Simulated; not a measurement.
# Geometry relaxation, with input and output: HfTe2 (part 1 of 2)

The run: geometry relaxation of HfTe2 (slab, 3 atoms in the cell). Method and program: DFT PBE+D3(BJ), scalar-relativistic, plane waves, PAW, no spin polarisation.

The structure derives from a Materials Project entry. It belongs to a series of runs on one base structure; here: sheet relaxed with its cell in the plane. Figures and captions count atoms from 1; the log counts them from 0 in places.

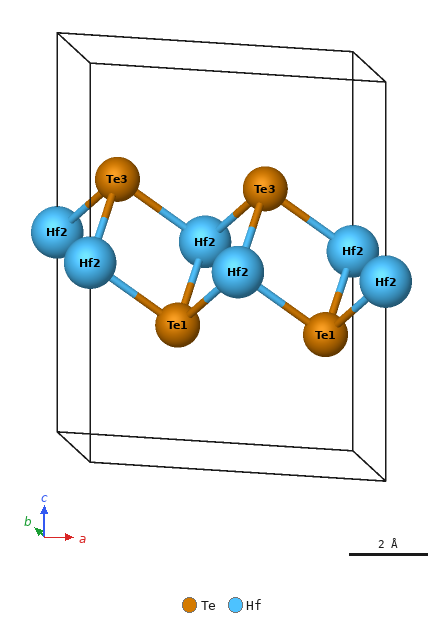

Fig. 1: The starting structure (ball-and-stick view of the 2 × 1 repeat of the cell, with the vacuum cut short, seen slightly off an axis; atoms are numbered from 1 in the order of the input). An atom can appear more than once, as a periodic image.

**The input**
```yaml
crystal:
  lattice:
    - [3.99240015, 0.0, 0.0]
    - [-1.99620008, 3.45751995, 0.0]
    - [0.0, 0.0, 20.478215763]
  atoms:
    - { symbol: Te, position: [0.66666667, 0.33333334, 0.4150752242] }
    - { symbol: Hf, position: [0.0, 0.0, 0.5] }
    - { symbol: Te, position: [0.33333333, 0.66666666, 0.5849247758] }
basis:
  ecutwfc: 600.0
  fft_grid_basis: typed
kpoints:
  mp_grid: { grid: [12, 12, 1] }
hamiltonian:
  xc: pbe
  dispersion: d3bj
  pseudopotentials: { kind: paw }
scf:
  occupations: { method: gaussian, width: 0.05 }
output:
  forces: true
  eigenvalues: true
  stress: true
efield:
  axis: 3
  dipole_correction: true
  ramp_width: 0.04
relax:
  adjacent_minimum: "off"
  f_tol: 0.02
  max_steps: 60
  cell: { fix: [c, alpha, beta], stress_tol: 0.05 }
```

Run on 4 threads of Arm Neoverse N1, 24 GiB of memory available, shared host.

Launch command:
```bash
dft run input.yaml --threads 4 --pin off --max-ram 8847MiB --backend cpu --events-out ev --progress --plain --runs-dir out
```

**What the program printed**
```
Engine: dft, aarch64-unknown-linux-gnu
Pseudopotentials: kind: paw
Pseudopotential: Te, paw, valence charge 16, recommended cutoff 420 eV (normal), Te.paw
Pseudopotential: Hf, paw, valence charge 26, recommended cutoff 420 eV (normal), Hf.paw
Functional definition: PBE
  parameter kappa = 0.804
  parameter beta = 0.06672455060314922
  exchange = pbe_x(kappa = kappa, mu = beta*pi^2/3)
  correlation = pbe_c(beta = beta)
Crystal: 3 atoms, lattice volume = 282.677 Å³
Basis set: ecut = 600 eV, 9315 PW (Γ), exchange–correlation on 64×64×360 points (8 copies of the dense FFT grid, shifted against one another)
Bands: 35, of which v1, the nominal top of the filled ones, is band 29 counted from 1 (28 counted from 0)
Symmetry: 6 space group operations
k-points: 19 of 144 (time reversal used)
Non-local potential: Te, projectors of the file, l = 0: 2, l = 1: 2, l = 2: 2, l = 3: 2
Non-local potential: Hf, projectors of the file, l = 0: 3, l = 1: 2, l = 2: 2, l = 3: 3
PAW form: soft (Blöchl's): semilocal exchange-correlation on the pseudo side does not see the compensation charge
PAW one-centre angular grid: Te, 590 points (default); XC on 64 Gauss nodes
PAW one-centre angular grid: Hf, 590 points (default); XC on 64 Gauss nodes
Initial density: superposition of atomic densities (neutral atoms: chi_scale 0, normalization atom), corrected by the library's trained network
Initial wavefunctions: pseudopotential atomic-orbital guess
Functional: x = pbe(κ = 0.804, μ = 0.2195149727645171), c = pbe(β = 0.06672455060314922)
SCF iter   1: F=—  HF=-29684.614678 eV  |F-HF|=—  |Δ(HF+E_count)|=         —  Δρ=9.05e-4  dr2=1.01e-2  ethr=1.77e-3  p=0.000 e·Å  D=2.98e-14 V/Å  ΔV_dip=-0.00 eV  dr2_dipole=1.62e-8  V_vac-E_F(+/−)=4.59/4.59 eV  ⟨swp⟩=9.3  Hψ=3007  notcnv=0  defer=1
efield: sawtooth ramp at fractional position 0.9800 (placed from the atoms, in the widest stretch of the axis that holds none; the zero of the levels goes with the place), width 0.0400; the density the first Hamiltonian is built on has a dipole p = 0.000 e·Å; the dipole correction subtracts the counter field D = 2.98e-14 V/Å, which shifts the + side's vacuum level by -0.00 eV against the − side's; the planar-averaged density in the ramp window peaks in size at 2.1e-6 e/Å³
preconditioner: auto → LDOS  [insulator: Δε(μ)=0.137 eV  Ē_g=11.367 eV  σ=0.050 eV  W_gap=0.59  n_scr=54 (ndim 8)  ℏωp=12.1 eV  f_vac=0.659  D(μ)=0.95/eV (n_scr^D=4)  ε∞_Penn≈2.1  β→1.0]
SCF iter   2: F=—  HF=-29684.618178 eV  |F-HF|=—  |Δ(HF+E_count)|=   3.50e-3  Δρ=1.05e-3  dr2=2.03e-2  ethr=1.74e-5  p=0.000 e·Å  D=3.64e-5 V/Å  ΔV_dip=-0.00 eV  dr2_dipole=5.89e-8  V_vac-E_F(+/−)=4.85/4.85 eV  ⟨swp⟩=3.0  Hψ=1554  notcnv=0  defer=26
SCF iter   3: F=—  HF=-29684.614582 eV  |F-HF|=—  |Δ(HF+E_count)|=   3.60e-3  Δρ=1.77e-4  dr2=1.20e-4  ethr=1.74e-5  p=0.000 e·Å  D=6.00e-6 V/Å  ΔV_dip=-0.00 eV  dr2_dipole=6.11e-10  V_vac-E_F(+/−)=4.74/4.74 eV  ⟨swp⟩=2.1  Hψ=1135  notcnv=0  defer=26
SCF iter   4: F=—  HF=-29684.614568 eV  |F-HF|=—  |Δ(HF+E_count)|=   1.44e-5  Δρ=5.99e-5  dr2=1.76e-5  ethr=2.08e-7  p=-0.000 e·Å  D=-2.67e-6 V/Å  ΔV_dip=0.00 eV  dr2_dipole=2.82e-10  V_vac-E_F(+/−)=4.74/4.74 eV  ⟨swp⟩=2.0  Hψ=1171  notcnv=0  defer=26
SCF iter   5: F=—  HF=-29684.614653 eV  |F-HF|=—  |Δ(HF+E_count)|=   8.51e-5  Δρ=2.67e-5  dr2=1.78e-6  ethr=3.04e-8  p=0.000 e·Å  D=4.79e-7 V/Å  ΔV_dip=-0.00 eV  dr2_dipole=4.60e-11  V_vac-E_F(+/−)=4.74/4.74 eV  ⟨swp⟩=2.0  Hψ=1202  notcnv=0  defer=23
SCF iter   6: F=—  HF=-29684.614652 eV  |F-HF|=—  |Δ(HF+E_count)|=   1.04e-6  Δρ=6.06e-6  dr2=1.46e-7  ethr=3.06e-9  p=0.000 e·Å  D=1.11e-7 V/Å  ΔV_dip=-0.00 eV  dr2_dipole=2.46e-12  V_vac-E_F(+/−)=4.74/4.74 eV  ⟨swp⟩=2.0  Hψ=1190  notcnv=0  defer=23
SCF iter   7: F=-29684.614652 eV  HF=-29684.614652 eV  |F-HF|=8.25e-9  |Δ(HF+E_count)|=   6.89e-8  Δρ=2.00e-6  dr2=1.56e-8  ethr=1.72e-10  p=-0.000 e·Å  D=-6.79e-8 V/Å  ΔV_dip=0.00 eV  dr2_dipole=1.81e-14  V_vac-E_F(+/−)=4.74/4.74 eV  ⟨swp⟩=11.9  Hψ=2853  notcnv=0
SCF 1 converged in 7 iterations: F = -29684.614652 eV  dr2 = 1.56e-8
  greatest PAW one-centre occupation: 0.998 electrons in one spin orbital (limit 2), on the Hf atom at site 1 (counted from 0), in its partial waves of l = 0
relax step   1: F+E_penalty+E_count = -29684.61465166 eV  Δ(F+E_penalty+E_count) = +0.000e0 eV  max|allowed force component| = 1.150e-1 eV/Å  Δτ_max = 0.0000 Å  P = -0.159 GPa  Ω = 282.677 Å³  fix = [c, alpha, beta]  reactions: c +0.222 GPa  (7 SCF iters, dr2 threshold 1.00e-7 eV, accepted)
Crystal: 3 atoms, lattice volume = 273.301 Å³
Basis set: ecut = 600 eV, 9147 PW (Γ), exchange–correlation on 64×64×360 points (8 copies of the dense FFT grid, shifted against one another)
Initial density: handed on by an earlier stage of this run
Initial wavefunctions: those handed on with the density
iter 1 solved again at ethr=1.41e-5 eV; its pass at ethr=3.10e-3 eV (dr2=8.15e-3 eV) is discarded
SCF iter   1: F=—  HF=-29684.626756 eV  |F-HF|=—  |Δ(HF+E_count)|=         —  Δρ=1.78e-3  dr2=8.61e-3  ethr=1.41e-5  p=-0.000 e·Å  D=-6.79e-8 V/Å  ΔV_dip=0.00 eV  dr2_dipole=5.30e-13  V_vac-E_F(+/−)=4.79/4.79 eV  ⟨swp⟩=2.1  Hψ=3700  notcnv=0
efield: sawtooth ramp at fractional position 0.9800 (handed on by an earlier solve), width 0.0400; the density the first Hamiltonian is built on has a dipole p = -0.000 e·Å; the dipole correction subtracts the counter field D = -6.79e-8 V/Å, which shifts the + side's vacuum level by +0.00 eV against the − side's; the planar-averaged density in the ramp window peaks in size at 2.6e-7 e/Å³
preconditioner: auto → LDOS  [insulator: Δε(μ)=0.091 eV  Ē_g=11.354 eV  σ=0.050 eV  W_gap=0.76  n_scr=54 (ndim 8)  ℏωp=12.3 eV  f_vac=0.649  D(μ)=0.94/eV (n_scr^D=4)  ε∞_Penn≈2.2  β→1.0]
SCF iter   2: F=—  HF=-29684.626397 eV  |F-HF|=—  |Δ(HF+E_count)|=   3.59e-4  Δρ=5.92e-4  dr2=3.99e-3  ethr=1.41e-5  p=0.000 e·Å  D=6.90e-8 V/Å  ΔV_dip=-0.00 eV  dr2_dipole=1.10e-14  V_vac-E_F(+/−)=4.65/4.65 eV  ⟨swp⟩=2.6  Hψ=1297  notcnv=0
SCF iter   3: F=—  HF=-29684.626028 eV  |F-HF|=—  |Δ(HF+E_count)|=   3.69e-4  Δρ=3.26e-4  dr2=1.39e-3  ethr=6.87e-6  p=0.000 e·Å  D=3.03e-8 V/Å  ΔV_dip=-0.00 eV  dr2_dipole=1.27e-16  V_vac-E_F(+/−)=4.71/4.71 eV  ⟨swp⟩=2.1  Hψ=1223  notcnv=0
SCF iter   4: F=—  HF=-29684.625845 eV  |F-HF|=—  |Δ(HF+E_count)|=   1.82e-4  Δρ=1.23e-4  dr2=1.80e-4  ethr=2.39e-6  p=0.000 e·Å  D=2.13e-8 V/Å  ΔV_dip=-0.00 eV  dr2_dipole=3.59e-17  V_vac-E_F(+/−)=4.69/4.69 eV  ⟨swp⟩=2.0  Hψ=748  notcnv=0
SCF iter   5: F=—  HF=-29684.625906 eV  |F-HF|=—  |Δ(HF+E_count)|=   6.11e-5  Δρ=3.31e-5  dr2=8.02e-6  ethr=3.11e-7  p=0.000 e·Å  D=4.10e-8 V/Å  ΔV_dip=-0.00 eV  dr2_dipole=6.17e-14  V_vac-E_F(+/−)=4.69/4.69 eV  ⟨swp⟩=2.0  Hψ=764  notcnv=0
SCF iter   6: F=—  HF=-29684.625904 eV  |F-HF|=—  |Δ(HF+E_count)|=   2.12e-6  Δρ=1.24e-5  dr2=6.97e-7  ethr=1.38e-8  p=0.000 e·Å  D=6.19e-9 V/Å  ΔV_dip=-0.00 eV  dr2_dipole=3.27e-14  V_vac-E_F(+/−)=4.69/4.69 eV  ⟨swp⟩=2.1  Hψ=1231  notcnv=0
SCF iter   7: F=-29684.625904 eV  HF=-29684.625904 eV  |F-HF|=4.46e-8  |Δ(HF+E_count)|=   4.49e-8  Δρ=3.66e-6  dr2=2.24e-8  ethr=5.17e-10  p=0.000 e·Å  D=2.57e-8 V/Å  ΔV_dip=-0.00 eV  dr2_dipole=2.11e-13  V_vac-E_F(+/−)=4.69/4.69 eV  ⟨swp⟩=7.9  Hψ=3023  notcnv=0
SCF 2 converged in 7 iterations: F = -29684.625904 eV  dr2 = 2.24e-8
relax step   2: F+E_penalty+E_count = -29684.62590434 eV  Δ(F+E_penalty+E_count) = -1.125e-2 eV  max|allowed force component| = 2.443e-1 eV/Å  Δτ_max = 0.0742 Å  P = -0.465 GPa  Ω = 273.301 Å³  energy of the carried Pulay correction = +3.815e-5 eV  fix = [c, alpha, beta]  reactions: c -0.524 GPa  (7 SCF iters, dr2 threshold 3.00e-7 eV, accepted)
Crystal: 3 atoms, lattice volume = 271.457 Å³
Basis set: ecut = 600 eV, 9075 PW (Γ), exchange–correlation on 64×64×360 points (8 copies of the dense FFT grid, shifted against one another)
iter 1 solved again at ethr=8.72e-6 eV; its pass at ethr=3.10e-3 eV (dr2=5.06e-3 eV) is discarded
SCF iter   1: F=—  HF=-29684.634388 eV  |F-HF|=—  |Δ(HF+E_count)|=         —  Δρ=6.35e-4  dr2=5.13e-3  ethr=8.72e-6  p=0.000 e·Å  D=2.57e-8 V/Å  ΔV_dip=-0.00 eV  dr2_dipole=3.34e-15  V_vac-E_F(+/−)=4.72/4.72 eV  ⟨swp⟩=2.7  Hψ=3471  notcnv=0
efield: sawtooth ramp at fractional position 0.9800 (handed on by an earlier solve), width 0.0400; the density the first Hamiltonian is built on has a dipole p = 0.000 e·Å; the dipole correction subtracts the counter field D = 2.57e-8 V/Å, which shifts the + side's vacuum level by -0.00 eV against the − side's; the planar-averaged density in the ramp window peaks in size at 7.9e-7 e/Å³
preconditioner: auto → LDOS  [insulator: Δε(μ)=0.104 eV  Ē_g=11.383 eV  σ=0.050 eV  W_gap=0.80  n_scr=54 (ndim 8)  ℏωp=12.3 eV  f_vac=0.651  D(μ)=0.81/eV (n_scr^D=4)  ε∞_Penn≈2.2  β→1.0]
SCF iter   2: F=—  HF=-29684.635083 eV  |F-HF|=—  |Δ(HF+E_count)|=   6.95e-4  Δρ=7.62e-4  dr2=9.89e-3  ethr=8.72e-6  p=0.000 e·Å  D=1.08e-6 V/Å  ΔV_dip=-0.00 eV  dr2_dipole=1.07e-10  V_vac-E_F(+/−)=4.63/4.63 eV  ⟨swp⟩=2.8  Hψ=965  notcnv=0
SCF iter   3: F=—  HF=-29684.633675 eV  |F-HF|=—  |Δ(HF+E_count)|=   1.41e-3  Δρ=1.90e-4  dr2=5.41e-4  ethr=8.72e-6  p=0.000 e·Å  D=2.05e-7 V/Å  ΔV_dip=-0.00 eV  dr2_dipole=5.53e-12  V_vac-E_F(+/−)=4.67/4.67 eV  ⟨swp⟩=2.0  Hψ=765  notcnv=0
SCF iter   4: F=—  HF=-29684.633599 eV  |F-HF|=—  |Δ(HF+E_count)|=   7.56e-5  Δρ=4.21e-5  dr2=2.94e-6  ethr=9.32e-7  p=0.000 e·Å  D=7.30e-8 V/Å  ΔV_dip=-0.00 eV  dr2_dipole=1.94e-13  V_vac-E_F(+/−)=4.69/4.69 eV  ⟨swp⟩=2.0  Hψ=767  notcnv=0
SCF iter   5: F=—  HF=-29684.633685 eV  |F-HF|=—  |Δ(HF+E_count)|=   8.58e-5  Δρ=1.57e-5  dr2=6.59e-7  ethr=5.17e-10  p=0.000 e·Å  D=3.88e-8 V/Å  ΔV_dip=-0.00 eV  dr2_dipole=5.12e-13  V_vac-E_F(+/−)=4.69/4.69 eV  ⟨swp⟩=10.8  Hψ=3888  notcnv=0
SCF iter   6: F=-29684.633685 eV  HF=-29684.633685 eV  |F-HF|=7.22e-8  |Δ(HF+E_count)|=   1.90e-7  Δρ=5.19e-6  dr2=4.89e-8  ethr=5.17e-10  p=-0.000 e·Å  D=-4.12e-8 V/Å  ΔV_dip=0.00 eV  dr2_dipole=6.09e-14  V_vac-E_F(+/−)=4.69/4.69 eV  ⟨swp⟩=6.9  Hψ=2798  notcnv=0
SCF 3 converged in 6 iterations: F = -29684.633685 eV  dr2 = 4.89e-8
relax step   3: F+E_penalty+E_count = -29684.63368548 eV  Δ(F+E_penalty+E_count) = -7.781e-3 eV  max|allowed force component| = 6.257e-2 eV/Å  Δτ_max = 0.0140 Å  P = -0.155 GPa  Ω = 271.457 Å³  energy of the carried Pulay correction = +4.581e-5 eV  fix = [c, alpha, beta]  reactions: c -0.138 GPa  (6 SCF iters, dr2 threshold 3.00e-7 eV, accepted)
Crystal: 3 atoms, lattice volume = 269.100 Å³
Basis set: ecut = 600 eV, 9027 PW (Γ), exchange–correlation on 64×64×360 points (8 copies of the dense FFT grid, shifted against one another)
iter 1 solved again at ethr=3.29e-6 eV; its pass at ethr=3.10e-3 eV (dr2=1.91e-3 eV) is discarded
SCF iter   1: F=—  HF=-29684.634881 eV  |F-HF|=—  |Δ(HF+E_count)|=         —  Δρ=3.58e-4  dr2=1.95e-3  ethr=3.29e-6  p=-0.000 e·Å  D=-4.12e-8 V/Å  ΔV_dip=0.00 eV  dr2_dipole=6.62e-13  V_vac-E_F(+/−)=4.72/4.72 eV  ⟨swp⟩=2.1  Hψ=3352  notcnv=0
efield: sawtooth ramp at fractional position 0.9800 (handed on by an earlier solve), width 0.0400; the density the first Hamiltonian is built on has a dipole p = -0.000 e·Å; the dipole correction subtracts the counter field D = -4.12e-8 V/Å, which shifts the + side's vacuum level by +0.00 eV against the − side's; the planar-averaged density in the ramp window peaks in size at 7.3e-7 e/Å³
preconditioner: auto → LDOS  [insulator: Δε(μ)=0.136 eV  Ē_g=11.392 eV  σ=0.050 eV  W_gap=0.84  n_scr=54 (ndim 8)  ℏωp=12.4 eV  f_vac=0.651  D(μ)=0.65/eV (n_scr^D=4)  ε∞_Penn≈2.2  β→1.0]
SCF iter   2: F=—  HF=-29684.635478 eV  |F-HF|=—  |Δ(HF+E_count)|=   5.97e-4  Δρ=5.75e-4  dr2=5.83e-3  ethr=3.29e-6  p=0.000 e·Å  D=1.99e-7 V/Å  ΔV_dip=-0.00 eV  dr2_dipole=3.02e-12  V_vac-E_F(+/−)=4.63/4.63 eV  ⟨swp⟩=3.1  Hψ=1510  notcnv=0  recentre
SCF iter   3: F=—  HF=-29684.634582 eV  |F-HF|=—  |Δ(HF+E_count)|=   8.95e-4  Δρ=7.35e-5  dr2=5.41e-5  ethr=3.29e-6  p=0.000 e·Å  D=1.48e-8 V/Å  ΔV_dip=-0.00 eV  dr2_dipole=4.72e-14  V_vac-E_F(+/−)=4.69/4.69 eV  ⟨swp⟩=2.7  Hψ=1160  notcnv=0
SCF iter   4: F=—  HF=-29684.634673 eV  |F-HF|=—  |Δ(HF+E_count)|=   9.10e-5  Δρ=1.38e-5  dr2=4.53e-7  ethr=9.32e-8  p=0.000 e·Å  D=5.78e-8 V/Å  ΔV_dip=-0.00 eV  dr2_dipole=1.56e-13  V_vac-E_F(+/−)=4.68/4.68 eV  ⟨swp⟩=2.6  Hψ=996  notcnv=0
SCF iter   5: F=-29684.634673 eV  HF=-29684.634673 eV  |F-HF|=1.39e-8  |Δ(HF+E_count)|=   2.81e-7  Δρ=5.91e-6  dr2=7.36e-8  ethr=4.22e-10  p=-0.000 e·Å  D=-2.26e-9 V/Å  ΔV_dip=0.00 eV  dr2_dipole=7.14e-14  V_vac-E_F(+/−)=4.68/4.68 eV  ⟨swp⟩=8.1  Hψ=3309  notcnv=0
SCF 4 converged in 5 iterations: F = -29684.634673 eV  dr2 = 7.36e-8
relax step   4: F+E_penalty+E_count = -29684.63467304 eV  Δ(F+E_penalty+E_count) = -9.876e-4 eV  max|allowed force component| = 1.107e-2 eV/Å  Δτ_max = 0.0019 Å  P = +0.001 GPa  Ω = 269.100 Å³  energy of the carried Pulay correction = +5.567e-5 eV  fix = [c, alpha, beta]  reactions: c -0.029 GPa  (5 SCF iters, dr2 threshold 2.45e-7 eV, accepted)
Initial wavefunctions: pseudopotential atomic-orbital guess (no wavefunctions were taken with the density)
iter 1 solved again at ethr=7.98e-7 eV; its pass at ethr=3.10e-3 eV (dr2=4.63e-4 eV) is discarded
```

The run behind this (3 atoms in its input) needed 66 s of wall time on 4 threads of Arm Neoverse N1. The machine was shared, so the time is rough. The program was a development build.
